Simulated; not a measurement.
**AlMgH (triplet): one geometry, many settings at angle Mg2–Al1–H3 = 68.2°**

What do other methods and options give for AlMgH (triplet) at this geometry, and how long do they take?

Method: the settings change from run to run; program: unnamed code, Gaussian basis.

14 further runs of the same task are left out: 8 that didn't finish, 6 set aside as unsound or not needed.

### Step 1. The geometry

The geometry derives from a PBE0/def2-TZVP stationary point (not a proven minimum). One angle is set to the value named; bond lengths are kept.

3 atoms, charge 0, spin multiplicity 3.

Atoms are counted from 1 here; the program's logs count them from 0.

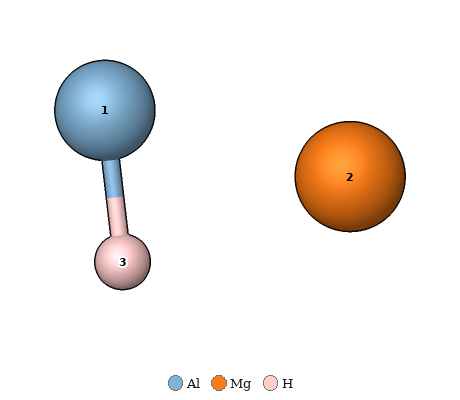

The structure; aluminium light blue, magnesium orange, hydrogen pink; atoms are numbered from 1 in the order of the file.

As a file:

```xyz
3
charge 0, multiplicity 3
Al   -1.0554    0.0000    0.6799
Mg    1.1603    0.0000   -0.8203
H     0.2742    0.0000    1.5801
```

### Step 2. CASSCF(4,5)/6-31G

Input file in.yaml:

```yaml
crystal:
  periodic: [false, false, false]
  atoms:
    - {symbol: Al, position_ang: [-1.055433, 0.000000, 0.679880]}
    - {symbol: Mg, position_ang: [1.160290, 0.000000, -0.820278]}
    - {symbol: H, position_ang: [0.274183, 0.000000, 1.580098]}
basis:
  gaussian: {orbitals: 6-31G}
magnetization: {spin_polarized: false, initial_magnetization: 2}
correlation: {active_space: {window: {electrons: 4, orbitals: 5}}}
```

Launch:

```sh
$ dft run in.yaml --threads 1 --pin off --events-out ev --progress --plain --max-ram 2393MiB
```

Log:

```text
Functional definition: HF
  name "HF"
  cite "Fock, Z. Phys. 61, 126 (1930) doi:10.1007/BF01340294"
  parent pbe
  exchange = exact_x
  correlation = 0
302 factors; integrals over basis functions are off by at most 1.5e-4 eV
mean field evaluation 1: about -12026.0851 eV, gradient 4.8e0 eV
mean field evaluation 2: about -12026.0966 eV, gradient 4.8e0 eV
mean field evaluation 4: about -12026.6128 eV, gradient 8.7e-1 eV
mean field evaluation 8: about -12026.6557 eV, gradient 3.1e-3 eV
mean field evaluation 16: about -12026.6911 eV, gradient 1.8e0 eV
mean field evaluation 32: about -12026.2960 eV, gradient 1.1e-5 eV
mean field evaluation 64: about -12026.7984 eV, gradient 4.4e-1 eV
mean field -12026.80248516 eV, -441.9768392702 hartree, gradient 2.2e-6 eV, S^2 2.000000; 9 other end points of the search recorded, 0 dependent functions left out
reference -12026.80248516 eV, -441.9768392702 hartree; 14, 12 occupied and 14, 16 virtual orbitals, 302 factors
state -12027.34437400 eV, -441.9967533177 hartree
the orbitals are reached from a further start. From the first start the search ends at -12027.26783651 eV, -441.9939406168 hartree
Total energy: -12027.34437400 eV, -441.9967533177 hartree
```

It took 2.4 s on 1 thread of Arm Neoverse N1, shared host.

From the report: 100 determinants; active occupations 1.85, 1.01, 0.99, 0.10, 0.04.

### Step 3. MRCISD+Q(relaxed)(4,4)/6-31G

Changes to in.yaml since step 2:

```diff
@@ -9,2 +9,2 @@
 magnetization: {spin_polarized: false, initial_magnetization: 2}
-correlation: {active_space: {window: {electrons: 4, orbitals: 5}}}
+correlation: {method: fic_mrcisd_q_relaxed, electrons: all, active_space: {window: {electrons: 4, orbitals: 4}, states: [{multiplicity: 3, weights: [1, 1]}, {multiplicity: 5, weights: [1]}], root: 0}}
```

Same command.

Log (excerpt; [...] marks lines left out):

```text
Functional definition: HF
  name "HF"
  cite "Fock, Z. Phys. 61, 126 (1930) doi:10.1007/BF01340294"
  parent pbe
[...]
552 factors; integrals over basis functions are off by at most 1.5e-7 eV
[...]
mean field -12026.80257060 eV, -441.9768424100 hartree, gradient 2.3e-6 eV, S^2 2.000000; 9 other end points of the search recorded, 0 dependent functions left out
reference -12026.80257060 eV, -441.9768424100 hartree; 14, 12 occupied and 14, 16 virtual orbitals, 552 factors
state -12027.04434020 eV, -441.9857272788 hartree
state -12026.83338218 eV, -441.9779747146 hartree
contracted CI cycle   1: correlation 0.00000000 eV, 0.0000000000 hartree, residual 8.07e0 eV
contracted CI cycle   2: correlation -1.38667132 eV, -0.0509592312 hartree, residual 2.40e0 eV
contracted CI cycle   3: correlation -1.53038338 eV, -0.0562405519 hartree, residual 8.02e-1 eV
[...]
contracted CI cycle   2: correlation -1.11014148 eV, -0.0407969468 hartree, residual 2.41e0 eV
contracted CI cycle   3: correlation -1.20922883 eV, -0.0444383398 hartree, residual 8.67e-1 eV
contracted CI cycle   4: correlation -1.22673668 eV, -0.0450817413 hartree, residual 2.85e-1 eV
contracted CI cycle   5: correlation -1.22949255 eV, -0.0451830180 hartree, residual 1.34e-1 eV
contracted CI cycle   6: correlation -1.22991105 eV, -0.0451983975 hartree, residual 5.06e-2 eV
contracted CI cycle   7: correlation -1.22995307 eV, -0.0451999417 hartree, residual 1.80e-2 eV
contracted CI cycle   8: correlation -1.22996005 eV, -0.0452001983 hartree, residual 6.73e-3 eV
contracted CI cycle   9: correlation -1.22996109 eV, -0.0452002365 hartree, residual 3.02e-3 eV
contracted CI cycle  10: correlation -1.22996126 eV, -0.0452002427 hartree, residual 1.32e-3 eV
state -12026.01495928 eV, -441.9478982277 hartree; corrected -12027.32883411 eV, -441.9961822373 hartree
Total energy: -12028.73839357 eV, -442.0479825918 hartree
```

It took 3 s on 1 thread of Arm Neoverse N1, shared host.

From the report: 18 determinants; active occupations (of the averaged states) 1.53, 1.06, 0.73, 0.68.

### Step 4. CISD/6-31G

Input file in.yaml:

```yaml
crystal:
  periodic: [false, false, false]
  atoms:
    - {symbol: Al, position_ang: [-1.055433, 0.000000, 0.679880]}
    - {symbol: Mg, position_ang: [1.160290, 0.000000, -0.820278]}
    - {symbol: H, position_ang: [0.274183, 0.000000, 1.580098]}
basis:
  gaussian: {orbitals: 6-31G}
magnetization: {spin_polarized: false, initial_magnetization: 2}
correlation: {active_space: {ras: {orbitals: [2, 2, 14], electrons: 6, max_holes: 2, max_particles: 2}, fixed_orbitals: true}}
accuracy: high
output: {forces: true}
```

The command is unchanged.

Log (excerpt; [...] marks lines left out):

```text
Functional definition: HF
  name "HF"
  cite "Fock, Z. Phys. 61, 126 (1930) doi:10.1007/BF01340294"
  parent pbe
[...]
598 factors; integrals over basis functions are off by at most 3.0e-9 eV
[...]
mean field -12026.80257063 eV, -441.9768424109 hartree, gradient 1.6e-8 eV, S^2 2.000000; 9 other end points of the search recorded, 0 dependent functions left out
reference -12026.80257063 eV, -441.9768424109 hartree; 14, 12 occupied and 14, 16 virtual orbitals, 598 factors
state -12028.20808087 eV, -442.0284939597 hartree
[...]
Total energy: -12028.20808087 eV, -442.0284939597 hartree
Atom 0 at    -1.055433     0.000000     0.679880 Å, force    -0.982460    -0.000000    -0.422014 eV/Å
Atom 1 at     1.160290     0.000000    -0.820278 Å, force     0.339802     0.000000    -0.555622 eV/Å
Atom 2 at     0.274183     0.000000     1.580098 Å, force     0.642658    -0.000000     0.977636 eV/Å
Dipole moment:     0.028178     0.000000    -0.087100 e Å
```

Wall time 2.3 s (1 thread of Arm Neoverse N1, shared host).

From the report: 4,812 determinants.

### Step 5. CCSDT(Q) on ROHF/STO-3G

Input file in.yaml:

```yaml
crystal:
  periodic: [false, false, false]
  atoms:
    - {symbol: Al, position_ang: [-1.055433, 0.000000, 0.679880]}
    - {symbol: Mg, position_ang: [1.160290, 0.000000, -0.820278]}
    - {symbol: H, position_ang: [0.274183, 0.000000, 1.580098]}
basis:
  gaussian: {orbitals: STO-3G}
magnetization: {spin_polarized: false, initial_magnetization: 2}
correlation: {method: ccsdt_q, electrons: valence}
```

The command is unchanged.

Log (excerpt; [...] marks lines left out):

```text
Functional definition: HF
  name "HF"
  cite "Fock, Z. Phys. 61, 126 (1930) doi:10.1007/BF01340294"
  parent pbe
[...]
305 factors; integrals over basis functions are off by at most 1.7e-7 eV
[...]
mean field -11875.77337437 eV, -436.4266218199 hartree, gradient 8.6e-7 eV, S^2 2.000000; 8 other end points of the search recorded, 0 dependent functions left out
[...]
determinant -11875.77337437 eV, -436.4266218199 hartree, with singles and doubles -11877.58911820 eV, -436.4933491749 hartree
determinant -11875.68874079 eV, -436.4235115933 hartree, with singles and doubles -11877.76543666 eV, -436.4998287588 hartree
determinant -11872.29969592 eV, -436.2989664913 hartree, with singles and doubles -11873.94613001 eV, -436.3594718281 hartree
determinant -11875.77337437 eV, -436.4266218199 hartree, with singles and doubles -11877.59832246 eV, -436.4936874249 hartree
determinant -11875.68874079 eV, -436.4235115933 hartree, with singles and doubles -11877.76500197 eV, -436.4998127842 hartree
[...]
6 core orbitals not correlated, not the lowest: weight in the atoms' cores, before any rotation towards them, 1.000 or more for the frozen orbitals, at most 0.000 for the correlated occupied ones
reference -11875.68874079 eV, -436.4235115933 hartree; 8, 6 occupied and 5, 7 virtual orbitals, 305 factors
second order -1.45536406 eV of doubles, -0.01237262 eV of singles
cycle   1  -1.80267587 eV  change   -3.3e-1 eV  update   7.2e-2
[...]
cycle  20  -2.13405850 eV  change    1.2e-6 eV  update   6.1e-7
perturbative correction -0.00061457 eV, -0.0000225852 hartree
Total energy: -11877.82341387 eV, -436.5019593818 hartree
```

Run time: 5.5 s. Hardware: 1 thread of Arm Neoverse N1, shared host.

From the report: correlation -2.1347 eV; T1 0.018; largest double amplitude 0.12.

### Step 6. MRCISD+Q(relaxed)(4,4)/6-31G

Changes to in.yaml since step 5:

```diff
@@ -7,4 +7,4 @@
 basis:
-  gaussian: {orbitals: STO-3G}
+  gaussian: {orbitals: 6-31G}
 magnetization: {spin_polarized: false, initial_magnetization: 2}
-correlation: {method: ccsdt_q, electrons: valence}
+correlation: {method: fic_mrcisd_q_relaxed, electrons: all, active_space: {window: {electrons: 4, orbitals: 4}}}
```

Launched as before.

Log (excerpt; [...] marks lines left out):

```text
Functional definition: HF
  name "HF"
  cite "Fock, Z. Phys. 61, 126 (1930) doi:10.1007/BF01340294"
  parent pbe
[...]
302 factors; integrals over basis functions are off by at most 1.5e-4 eV
[...]
mean field -12026.80248516 eV, -441.9768392702 hartree, gradient 2.2e-6 eV, S^2 2.000000; 9 other end points of the search recorded, 0 dependent functions left out
reference -12026.80248516 eV, -441.9768392702 hartree; 14, 12 occupied and 14, 16 virtual orbitals, 302 factors
state -12027.19875033 eV, -441.9914017464 hartree
contracted CI cycle   1: correlation 0.00000000 eV, 0.0000000000 hartree, residual 7.11e0 eV
contracted CI cycle   2: correlation -1.04029277 eV, -0.0382300542 hartree, residual 2.45e0 eV
contracted CI cycle   3: correlation -1.16306931 eV, -0.0427420088 hartree, residual 8.41e-1 eV
contracted CI cycle   4: correlation -1.18657119 eV, -0.0436056869 hartree, residual 4.81e-1 eV
[...]
contracted CI cycle   8: correlation -1.48512166 eV, -0.0545772142 hartree, residual 9.03e-3 eV
contracted CI cycle   9: correlation -1.48512531 eV, -0.0545773485 hartree, residual 4.92e-3 eV
contracted CI cycle  10: correlation -1.48512637 eV, -0.0545773875 hartree, residual 2.67e-3 eV
contracted CI cycle  11: correlation -1.48512672 eV, -0.0545774002 hartree, residual 1.71e-3 eV
contracted CI cycle  12: correlation -1.48512682 eV, -0.0545774042 hartree, residual 8.37e-4 eV
state -12027.13436338 eV, -441.9890355697 hartree; corrected -12028.73896426 eV, -442.0480035646 hartree
state -12027.13436338 eV, -441.9890355697 hartree; corrected -12028.73896426 eV, -442.0480035646 hartree
the orbitals are reached from a further start. From the first start the search ends at -12027.19874860 eV, -441.9914016830 hartree
WARN: the results are in doubt because another end's mean lies 0.064 eV lower, and its corrected mean 0.256 eV higher
Total energy: -12028.73896426 eV, -442.0480035646 hartree
In doubt: another end's mean lies 0.064 eV lower, and its corrected mean 0.256 eV higher
```

Run time: 3.1 s. Hardware: 1 thread of Arm Neoverse N1, shared host.

From the report: 18 determinants; active occupations 1.85, 1.01, 1.00, 0.14. The program marks this result as in doubt; its last lines say why.

(Continued in part 2 of 2.)
